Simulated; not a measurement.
# The crystal structure of Sr₂SnO₄

Sr₂SnO₄, orthorhombic, space group Cmce (No. 64); a = 5.639 Å, b = 12.287 Å and c = 5.775 Å. This is the relaxed structure, by LDA.

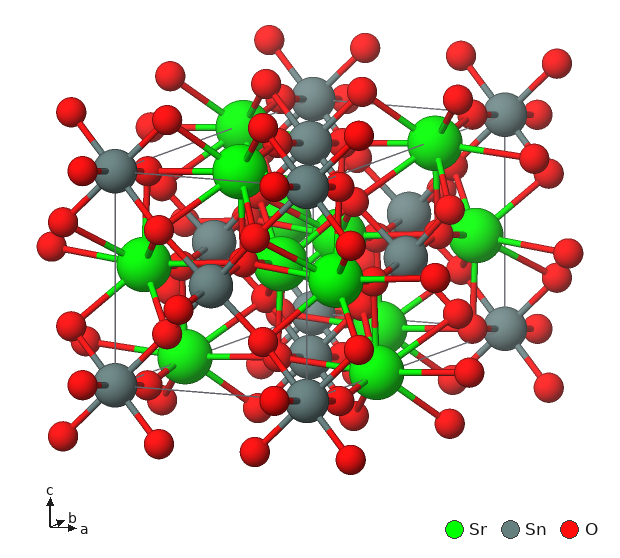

Thin lines mark the conventional cell. Atoms beyond the cell are drawn where they complete the neighbours of those inside.

## Questions

1. How many O atoms surround each Sr, and how far away?
2. By how many O atoms is Sn surrounded, and in which shape?

## Answers

1. Eight O, 2.36–2.84 Å away.
2. Six O, at the corners of an octahedron, 2.03–2.04 Å away.

The run says nothing on whether this crystal structure is the stable one.

Measured cost: 77 s on 4 threads of Arm Neoverse V2, shared host (cell relaxation, LDA, Sr2SnO4, 14 atoms, k-mesh 6×6×5, cutoff 420 eV).
